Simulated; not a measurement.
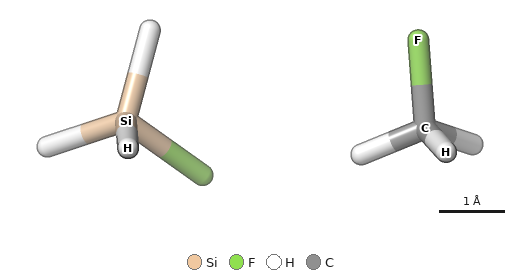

**Figure 1.** The structure as given in the input (stick view, seen on its broad side). Bond lengths as drawn: C–F 1.37 Å, C–H 1.09 Å, F–Si 1.61 Å and H–Si 1.45 Å.

Geometry relaxation of CH6F2Si

System: CH6F2Si.
Method: RKS PBE-D4/def2-SVP.

Figures and captions count atoms from 1; the log counts them from 0 in places.

### Input file
```yaml
crystal:
  periodic: [false, false, false]
  atoms:
    - {symbol: Si, position_ang: [-0.001500, 0.090500, -2.338500]}
    - {symbol: F, position_ang: [-0.431200, -0.926000, -1.160800]}
    - {symbol: H, position_ang: [1.337200, 0.521500, -1.979100]}
    - {symbol: H, position_ang: [-0.992400, 1.154500, -2.284500]}
    - {symbol: H, position_ang: [-0.066100, -0.706500, -3.552200]}
    - {symbol: C, position_ang: [-0.031100, -0.061100, 2.267400]}
    - {symbol: F, position_ang: [1.159800, 0.598300, 2.158600]}
    - {symbol: H, position_ang: [0.093800, -0.865300, 2.994100]}
    - {symbol: H, position_ang: [-0.288500, -0.459900, 1.287700]}
    - {symbol: H, position_ang: [-0.780000, 0.654200, 2.607300]}
basis:
  gaussian: {orbitals: def2-SVP}
hamiltonian: {xc: pbe, dispersion: d4}
relax: {f_tol: 0.03, max_steps: 250}
```

Launch command:
```bash
dft run in.yaml --threads 4 --pin off --events-out ev --progress --plain --max-ram 9574MiB
```

### The program's output
```
Functional definition: PBE
  name "PBE"
  cite "Perdew, Burke & Ernzerhof, Phys. Rev. Lett. 77, 3865 (1996) doi:10.1103/PhysRevLett.77.3865"
  parent pbe
  parameter kappa = 0.804
  parameter beta = 0.06672455060314922
  exchange = pbe_x(kappa = kappa, mu = beta*pi^2/3)
  correlation = pbe_c(beta = beta)
998 factors; their error is unknown
mean field evaluation 1: about -14423.7691 eV, gradient 4.5e1 eV
mean field evaluation 2: about -14419.2036 eV, gradient 6.9e1 eV
mean field evaluation 4: about -14428.0121 eV, gradient 3.2e0 eV
mean field evaluation 8: about -14428.0325 eV, gradient 3.5e-2 eV
mean field evaluation 16: about -14427.9680 eV, gradient 2.0e-5 eV
mean field -14427.96796445 eV, -530.2180430655 hartree, gradient 2.0e-5 eV, S^2 0.000000; 0 other end points of the search recorded, 0 dependent functions left out
the calculation of the forces begins
reference -14427.96800035 eV, -530.2180443849 hartree; 22, 22 occupied and 68, 68 virtual orbitals, 998 factors
relax step   1: F+E_penalty+E_count = -14428.06576330 eV  Δ(F+E_penalty+E_count) = +0.000e0 eV  max|allowed force component| = 1.000e0 eV/Å  Δτ_max = 0.0000 Å  (24 SCF iters, accepted)
these checks for a lower state are left out or cut short: starts, cluster_reference, orbital_swaps, neighbouring_geometries, increment
998 factors; their error is unknown
mean field -14428.14316275 eV, -530.2244814842 hartree, gradient 1.6e-5 eV, S^2 0.000000; 0 other end points of the search recorded, 0 dependent functions left out
[... from here on the field's lines of each further geometry are left out, up to the last ...]
relax step   2: F+E_penalty+E_count = -14428.24746134 eV  Δ(F+E_penalty+E_count) = -1.817e-1 eV  max|allowed force component| = 3.703e-1 eV/Å  Δτ_max = 0.1791 Å  (27 SCF iters, accepted)
relax step   3: F+E_penalty+E_count = -14428.26227960 eV  Δ(F+E_penalty+E_count) = -1.482e-2 eV  max|allowed force component| = 1.487e-1 eV/Å  Δτ_max = 0.0786 Å  (27 SCF iters, accepted)
relax step   4: F+E_penalty+E_count = -14428.26360985 eV  Δ(F+E_penalty+E_count) = -1.330e-3 eV  max|allowed force component| = 1.188e-1 eV/Å  Δτ_max = 0.0544 Å  (27 SCF iters, accepted)
relax step   5: F+E_penalty+E_count = -14428.27538174 eV  Δ(F+E_penalty+E_count) = -1.177e-2 eV  max|allowed force component| = 6.325e-2 eV/Å  Δτ_max = 0.1597 Å  (28 SCF iters, accepted)
relax step   6: F+E_penalty+E_count = -14428.29043432 eV  Δ(F+E_penalty+E_count) = -1.505e-2 eV  max|allowed force component| = 2.578e-1 eV/Å  Δτ_max = 0.1945 Å  (28 SCF iters, accepted)
relax step   7: F+E_penalty+E_count = -14428.31144405 eV  Δ(F+E_penalty+E_count) = -2.101e-2 eV  max|allowed force component| = 3.537e-1 eV/Å  Δτ_max = 0.1941 Å  (27 SCF iters, accepted)
relax step   8: F+E_penalty+E_count = -14428.33972047 eV  Δ(F+E_penalty+E_count) = -2.828e-2 eV  max|allowed force component| = 2.982e-1 eV/Å  Δτ_max = 0.1937 Å  (27 SCF iters, accepted)
relax step   9: F+E_penalty+E_count = -14428.36921367 eV  Δ(F+E_penalty+E_count) = -2.949e-2 eV  max|allowed force component| = 1.547e-1 eV/Å  Δτ_max = 0.2000 Å  (27 SCF iters, accepted)
relax step  10: F+E_penalty+E_count = -14428.39118603 eV  Δ(F+E_penalty+E_count) = -2.197e-2 eV  max|allowed force component| = 1.526e-1 eV/Å  Δτ_max = 0.1933 Å  (27 SCF iters, accepted)
relax step  11: F+E_penalty+E_count = -14428.39279108 eV  Δ(F+E_penalty+E_count) = -1.605e-3 eV  max|allowed force component| = 1.260e-1 eV/Å  Δτ_max = 0.0214 Å  (29 SCF iters, accepted)
relax step  12: F+E_penalty+E_count = -14428.39635943 eV  Δ(F+E_penalty+E_count) = -3.568e-3 eV  max|allowed force component| = 1.341e-1 eV/Å  Δτ_max = 0.1380 Å  (26 SCF iters, accepted)
relax step  13: F+E_penalty+E_count = -14428.39497817 eV  Δ(F+E_penalty+E_count) = +1.381e-3 eV  max|allowed force component| = 1.923e-1 eV/Å  Δτ_max = 0.0564 Å  (29 SCF iters, rejected (line search))
the calculation of the forces begins
reference -14428.27108371 eV, -530.2291824931 hartree; 22, 22 occupied and 68, 68 virtual orbitals, 998 factors
relax step  14: F+E_penalty+E_count = -14428.39821627 eV  Δ(F+E_penalty+E_count) = -1.857e-3 eV  max|allowed force component| = 1.433e-2 eV/Å  Δτ_max = 0.0274 Å  (28 SCF iters, accepted)
```

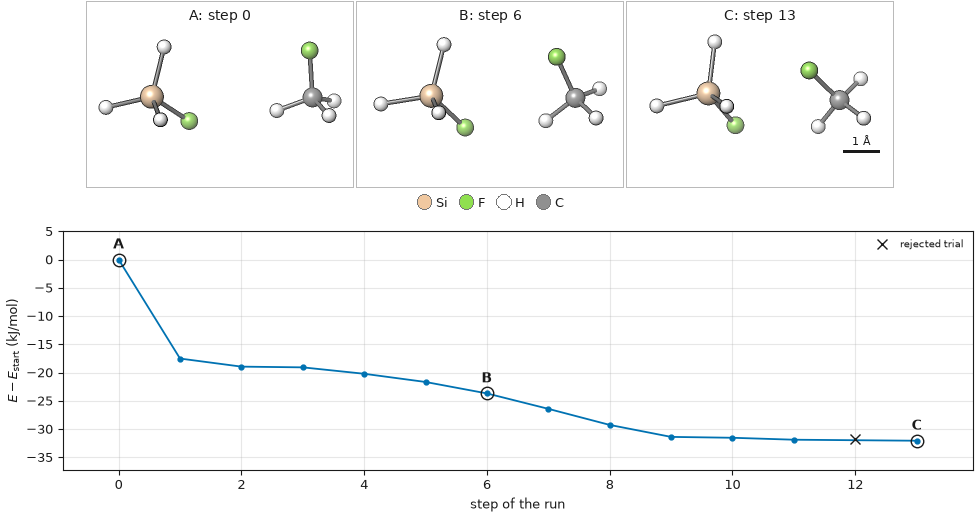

**Figure 2.** Frames of the relaxation (ball-and-stick view, seen at a tilt) above the curves, on which the letters mark them (the first geometry is step 0 here and step 1 in the log).

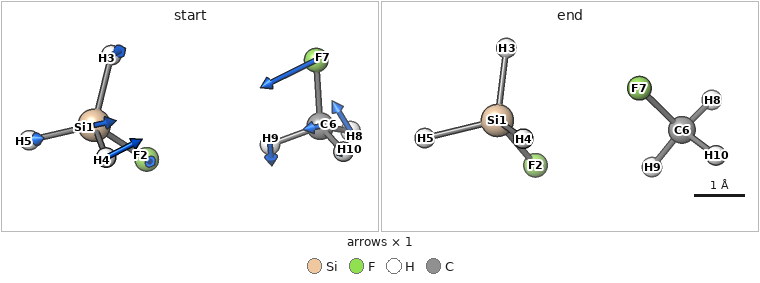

**Figure 3.** Before (left) and after (right) the relaxation, at one scale (ball-and-stick view, seen at a tilt). The blue arrows give the displacements, at true length. Over 13 geometry steps the energy falls by 32.1 kJ/mol. The largest force component goes from 1 to 0.014 eV/Å. The line search rejected the trial step at point 12 (counted from 0) and went back. The atom that moves furthest after the best rigid fit is F7 (1.36 Å). By element the largest moves are F 1.36 Å, H 0.84 Å, Si 0.50 Å, C 0.39 Å. Distances before and after: Si1–H3 1.452 → 1.498 Å, Si1–F2 1.614 → 1.647 Å, C6–F7 1.366 → 1.390 Å, C6–H10 1.090 → 1.111 Å. Among the angles that change: F2–Si1–H3 104.6° → 109.8°, H3–Si1–H5 114.2° → 109.5°, H4–Si1–H5 113.7° → 109.4°. (Atoms are counted from 1 in the order of the input.)

```
998 factors; their error is unknown
mean field -14428.27104856 eV, -530.2291812011 hartree, gradient 1.2e-5 eV, S^2 0.000000; 1 other end points of the search recorded, 0 dependent functions left out
the calculation of the forces begins
reference -14428.27108371 eV, -530.2291824931 hartree; 22, 22 occupied and 68, 68 virtual orbitals, 998 factors
Total energy: -14428.39825143 eV, -530.2338558204 hartree
Atom 0 at     0.120588     0.044186    -1.856240 Å, force    -0.004661     0.014326    -0.006910 eV/Å
Atom 1 at    -0.491185    -1.190276    -0.953522 Å, force    -0.004521    -0.002882     0.003083 eV/Å
Atom 2 at     1.591923     0.172915    -1.608507 Å, force     0.001218    -0.008695    -0.002637 eV/Å
Atom 3 at    -0.615046     1.310292    -1.538489 Å, force    -0.002920    -0.007102    -0.006371 eV/Å
Atom 4 at    -0.117006    -0.323972    -3.294882 Å, force     0.006600     0.002656     0.002272 eV/Å
Atom 5 at    -0.126369    -0.035523     1.887690 Å, force    -0.000465     0.006535    -0.001394 eV/Å
Atom 6 at     0.543399     0.751385     0.958659 Å, force    -0.000388     0.000476     0.009757 eV/Å
Atom 7 at     0.607337    -0.480874     2.593061 Å, force     0.002872    -0.001268     0.001186 eV/Å
Atom 8 at    -0.669642    -0.841605     1.355528 Å, force     0.002688    -0.001041     0.000608 eV/Å
Atom 9 at    -0.843999     0.593671     2.456701 Å, force    -0.000422    -0.003005     0.000406 eV/Å
Dipole moment:    -0.046163     0.033891     0.170887 e Å
```

### Trajectory as extended XYZ (Å, eV, eV/Å), 14 frames, from step=1 to step=14
```
10
Properties=species:S:1:pos:R:3:forces:R:3 step=1 energy=-14428.06576
Si   -0.0015    0.0905   -2.3385   -0.1295  -0.2065   0.3511
F    -0.4312   -0.9260   -1.1608   -0.3730  -0.8526   1.0002
H     1.3372    0.5215   -1.9791    0.9020   0.4751  -0.0811
H    -0.9924    1.1545   -2.2845   -0.4611   0.8138  -0.2521
H    -0.0661   -0.7065   -3.5522    0.0644  -0.2241  -0.9527
C    -0.0311   -0.0611    2.2674    0.5254   0.2433  -0.0514
F     1.1598    0.5983    2.1586    0.8712   0.4841  -0.1054
H     0.0938   -0.8653    2.9941   -0.2227  -0.6067   0.4466
H    -0.2885   -0.4599    1.2877   -0.4276  -0.3896  -0.5991
H    -0.7800    0.6542    2.6073   -0.7492   0.2633   0.2440
10
Properties=species:S:1:pos:R:3:forces:R:3 step=2 energy=-14428.24746
Si   -0.0131    0.0562   -2.1810    0.0856   0.2315  -0.1849
F    -0.4550   -0.9619   -0.9869   -0.1691  -0.3703   0.3393
H     1.3654    0.5408   -1.8985    0.1886   0.0776   0.0136
H    -0.9839    1.1873   -2.2096   -0.1023   0.1489  -0.0171
H    -0.0556   -0.6921   -3.4675    0.0002  -0.0971  -0.1819
C    -0.0176   -0.0527    2.1514    0.1541   0.0845  -0.0360
F     1.1788    0.6234    2.0398    0.1614   0.0999  -0.0468
H     0.0894   -0.8804    2.8776   -0.0386  -0.1650   0.1308
H    -0.3059   -0.4612    1.1663   -0.0912  -0.0894  -0.0939
H    -0.8025    0.6409    2.5084   -0.1887   0.0794   0.0768
10
Properties=species:S:1:pos:R:3:forces:R:3 step=3 energy=-14428.26228
Si   -0.0064    0.0567   -2.1945    0.0357   0.0968  -0.1487
F    -0.4819   -0.9945   -1.0270   -0.0349  -0.0803   0.1169
H     1.3848    0.5340   -1.8994   -0.0168  -0.0178   0.0267
H    -0.9718    1.2066   -2.2240    0.0153  -0.0075   0.0235
H    -0.0405   -0.6730   -3.5057    0.0080   0.0086   0.0029
C    -0.0177   -0.0504    2.1754    0.0540   0.0132  -0.0424
F     1.1666    0.6413    1.9838   -0.1249  -0.0620  -0.0108
H     0.1291   -0.8637    2.9216    0.0159   0.0261  -0.0164
H    -0.3571   -0.4958    1.2149    0.0292   0.0194   0.0452
H    -0.8052    0.6391    2.5548    0.0184   0.0034   0.0031
10
Properties=species:S:1:pos:R:3:forces:R:3 step=4 energy=-14428.26361
Si   -0.0096    0.0629   -2.1942    0.0129   0.0837  -0.1187
F    -0.5260   -0.9632   -1.0214   -0.0248  -0.0925   0.1065
H     1.3847    0.5158   -1.8813    0.0011  -0.0134   0.0265
H    -0.9527    1.2290   -2.2449    0.0117   0.0107   0.0052
H    -0.0382   -0.6804   -3.4977    0.0076   0.0086   0.0007
C    -0.0095   -0.0571    2.1731   -0.0755  -0.0655  -0.0093
F     1.1481    0.6649    1.9708    0.0346   0.0371  -0.0242
H     0.1540   -0.8453    2.9403    0.0439  -0.0129   0.0221
H    -0.3273   -0.5378    1.2245   -0.0067   0.0035  -0.0106
H    -0.8234    0.6114    2.5307   -0.0048   0.0407   0.0018
10
Properties=species:S:1:pos:R:3:forces:R:3 step=5 energy=-14428.27538
Si    0.0017    0.0532   -2.1599    0.0108   0.0152   0.0049
F    -0.5523   -1.0202   -1.0425   -0.0071  -0.0194   0.0253
H     1.4049    0.4436   -1.8081    0.0114  -0.0050   0.0139
H    -0.9045    1.2486   -2.1557    0.0010   0.0105   0.0075
H    -0.0352   -0.6187   -3.5011    0.0008   0.0035  -0.0008
C    -0.0205   -0.0486    2.1429   -0.0632  -0.0213   0.0022
F     1.0827    0.7211    1.8363    0.0462   0.0391  -0.0588
H     0.2412   -0.8087    2.9109    0.0279  -0.0121   0.0267
H    -0.3842   -0.5652    1.2313   -0.0212  -0.0159  -0.0283
H    -0.8339    0.5950    2.5460   -0.0066   0.0055   0.0075
10
Properties=species:S:1:pos:R:3:forces:R:3 step=6 energy=-14428.29043
Si    0.0148    0.0612   -2.1132    0.0110  -0.0087   0.0651
F    -0.5888   -1.0091   -1.0136    0.0317   0.0460  -0.0550
H     1.4251    0.4123   -1.7367   -0.0463  -0.0209   0.0054
H    -0.8629    1.2804   -2.1179    0.0282  -0.0221   0.0203
H    -0.0177   -0.5986   -3.4627    0.0005   0.0106   0.0284
C    -0.0277   -0.0569    2.1030    0.0113  -0.1254  -0.0275
F     1.0162    0.7439    1.6549   -0.2578  -0.1934   0.0365
H     0.3295   -0.7627    2.8961    0.0046   0.1722  -0.1911
H    -0.4506   -0.6430    1.2521    0.1333   0.1159   0.1391
H    -0.8380    0.5727    2.5379    0.0836   0.0258  -0.0212
10
Properties=species:S:1:pos:R:3:forces:R:3 step=7 energy=-14428.31144
Si    0.0312    0.0670   -2.0645    0.0124  -0.0061   0.0843
F    -0.5998   -1.0133   -0.9906    0.0290   0.0398  -0.0554
H     1.4435    0.3878   -1.6725   -0.0399  -0.0212  -0.0022
H    -0.8276    1.2994   -2.0564    0.0283  -0.0198   0.0236
H    -0.0040   -0.5698   -3.4249    0.0022   0.0113   0.0227
C    -0.0429   -0.0631    2.0616    0.1211  -0.1636  -0.0558
F     0.9389    0.7383    1.4770   -0.3537  -0.2711   0.1152
H     0.4072   -0.7133    2.8607   -0.0740   0.2286  -0.3015
H    -0.5184   -0.7061    1.2783    0.1841   0.1855   0.2137
H    -0.8281    0.5733    2.5313    0.0905   0.0166  -0.0444
10
Properties=species:S:1:pos:R:3:forces:R:3 step=8 energy=-14428.33972
Si    0.0492    0.0707   -2.0090    0.0116  -0.0100   0.0688
F    -0.6006   -1.0294   -0.9679    0.0214   0.0235  -0.0436
H     1.4662    0.3578   -1.6139   -0.0260  -0.0159  -0.0050
H    -0.7934    1.3132   -1.9734    0.0296  -0.0133   0.0269
H     0.0047   -0.5329   -3.3846   -0.0015   0.0141   0.0166
C    -0.0591   -0.0657    2.0156    0.1421  -0.1622  -0.0641
F     0.8476    0.7246    1.3067   -0.2957  -0.2328   0.1428
H     0.4783   -0.6618    2.8023   -0.1177   0.2066  -0.2982
H    -0.5784   -0.7571    1.3063    0.1704   0.1847   0.1988
H    -0.8145    0.5808    2.5177    0.0658   0.0053  -0.0431
10
Properties=species:S:1:pos:R:3:forces:R:3 step=9 energy=-14428.36921
Si    0.0697    0.0544   -1.9413   -0.0056   0.0042   0.0755
F    -0.5575   -1.1191   -0.9682    0.0194   0.0225  -0.0373
H     1.5046    0.2888   -1.5830   -0.0060  -0.0127  -0.0143
H    -0.7535    1.3000   -1.7779    0.0351  -0.0243   0.0157
H    -0.0363   -0.4418   -3.3556   -0.0035   0.0119   0.0057
C    -0.0786   -0.0472    1.9548    0.0671  -0.0781  -0.0192
F     0.7737    0.7359    1.1816   -0.1478  -0.1089   0.0499
H     0.5080   -0.6022    2.7273   -0.0603   0.1039  -0.1547
H    -0.6073   -0.7697    1.2941    0.0713   0.0778   0.0968
H    -0.8229    0.6012    2.4682    0.0303   0.0036  -0.0181
10
Properties=species:S:1:pos:R:3:forces:R:3 step=10 energy=-14428.39119
Si    0.1019    0.0477   -1.8882   -0.0518  -0.0113   0.0276
F    -0.5055   -1.1769   -0.9644    0.0332   0.0535  -0.0525
H     1.5618    0.2225   -1.5967   -0.0350  -0.0013  -0.0161
H    -0.6891    1.2976   -1.6162    0.0676  -0.0616  -0.0052
H    -0.0836   -0.3590   -3.3283    0.0071   0.0218   0.0773
C    -0.1079   -0.0376    1.9136    0.0973  -0.0331  -0.0693
F     0.6504    0.7347    1.0327   -0.1526  -0.1439   0.1477
H     0.5620   -0.5312    2.6582   -0.0651   0.0861  -0.1462
H    -0.6602   -0.8098    1.3350    0.0766   0.0718   0.0566
H    -0.8298    0.6122    2.4543    0.0226   0.0180  -0.0200
10
Properties=species:S:1:pos:R:3:forces:R:3 step=11 energy=-14428.39279
Si    0.1011    0.0445   -1.8738   -0.0279   0.0012  -0.0143
F    -0.5096   -1.1882   -0.9645    0.0239   0.0416  -0.0251
H     1.5614    0.2134   -1.5824   -0.0306  -0.0035  -0.0101
H    -0.6857    1.2944   -1.5954    0.0541  -0.0536   0.0035
H    -0.0836   -0.3505   -3.3164    0.0043   0.0193   0.0622
C    -0.1074   -0.0343    1.9012    0.0738  -0.0339  -0.0368
F     0.6452    0.7447    1.0233   -0.1256  -0.1192   0.1120
H     0.5663   -0.5280    2.6410   -0.0565   0.0738  -0.1260
H    -0.6572   -0.8059    1.3204    0.0650   0.0594   0.0522
H    -0.8305    0.6102    2.4466    0.0196   0.0150  -0.0176
10
Properties=species:S:1:pos:R:3:forces:R:3 step=12 energy=-14428.39636
Si    0.1252    0.0438   -1.8512   -0.0438   0.0291   0.0375
F    -0.4762   -1.1953   -0.9459    0.0025  -0.0011  -0.0350
H     1.5982    0.1743   -1.6113   -0.0040  -0.0094  -0.0219
H    -0.6116    1.3066   -1.5116    0.0191  -0.0396  -0.0494
H    -0.1254   -0.3189   -3.2914    0.0137   0.0137   0.0389
C    -0.1308   -0.0346    1.8806    0.0777  -0.0130  -0.0349
F     0.5368    0.7453    0.9379   -0.0614  -0.0703   0.1341
H     0.6090   -0.4794    2.5858   -0.0701   0.0466  -0.0833
H    -0.6827   -0.8423    1.3559    0.0459   0.0422   0.0301
H    -0.8423    0.6008    2.4512    0.0203   0.0018  -0.0163
10
Properties=species:S:1:pos:R:3:forces:R:3 step=13 energy=-14428.39498 accepted=F
Si    0.1200    0.0512   -1.8525    0.0403  -0.0194  -0.1923
F    -0.5031   -1.1923   -0.9747   -0.0251   0.0106   0.1348
H     1.5944    0.1683   -1.6169   -0.0098   0.0039   0.0562
H    -0.6093    1.3269   -1.5641   -0.0119  -0.0144   0.0664
H    -0.1115   -0.3246   -3.2884    0.0050   0.0240  -0.0501
C    -0.1256   -0.0384    1.8960   -0.0310  -0.0153   0.0584
F     0.5299    0.7440    0.9560    0.0285   0.0248  -0.0471
H     0.6159   -0.4689    2.6027    0.0046   0.0010  -0.0023
H    -0.6652   -0.8568    1.3791   -0.0002  -0.0007  -0.0212
H    -0.8455    0.5908    2.4628   -0.0005  -0.0145  -0.0029
10
Properties=species:S:1:pos:R:3:forces:R:3 step=14 energy=-14428.39822
Si    0.1206    0.0442   -1.8562   -0.0047   0.0143  -0.0069
F    -0.4912   -1.1903   -0.9535   -0.0045  -0.0029   0.0031
H     1.5919    0.1729   -1.6085    0.0012  -0.0087  -0.0026
H    -0.6150    1.3103   -1.5385   -0.0029  -0.0071  -0.0064
H    -0.1170   -0.3240   -3.2949    0.0066   0.0027   0.0023
C    -0.1264   -0.0355    1.8877   -0.0005   0.0065  -0.0014
F     0.5434    0.7514    0.9587   -0.0004   0.0005   0.0098
H     0.6073   -0.4809    2.5931    0.0029  -0.0013   0.0012
H    -0.6696   -0.8416    1.3555    0.0027  -0.0010   0.0006
H    -0.8440    0.5937    2.4567   -0.0004  -0.0030   0.0004
```

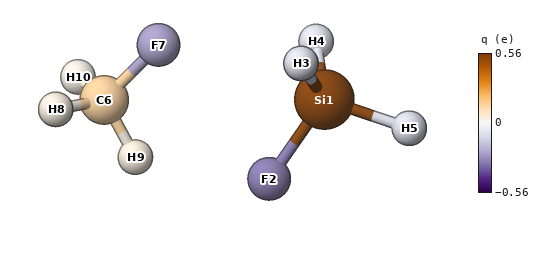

**Figure 4.** Mulliken charges, as the colour of each atom (ball-and-stick view, seen at a tilt; atoms are numbered from 1 in the order of the input; Mulliken charges depend strongly on the basis). By element: Si +0.53, F −0.32 to −0.25, H −0.08 to +0.05 and C +0.15 e.

### Key numbers

| quantity | value |
| --- | --- |
| outcome | converged |
| total energy | −14428.3983 eV |
| mean-field energy | −14428.2711 eV |
| dispersion energy | −0.1272 eV |
| SCF solution under orbital rotations | stable |
| largest force (length of the vector) at the end | 0.017 eV/Å |
| dipole moment | 0.87 D |
| hardware | 4 threads of AMD EPYC, 31 GiB of memory available, shared host |
| wall time | 4.2 s (CPU time 14 s) |
| peak memory | 0.14 GiB |
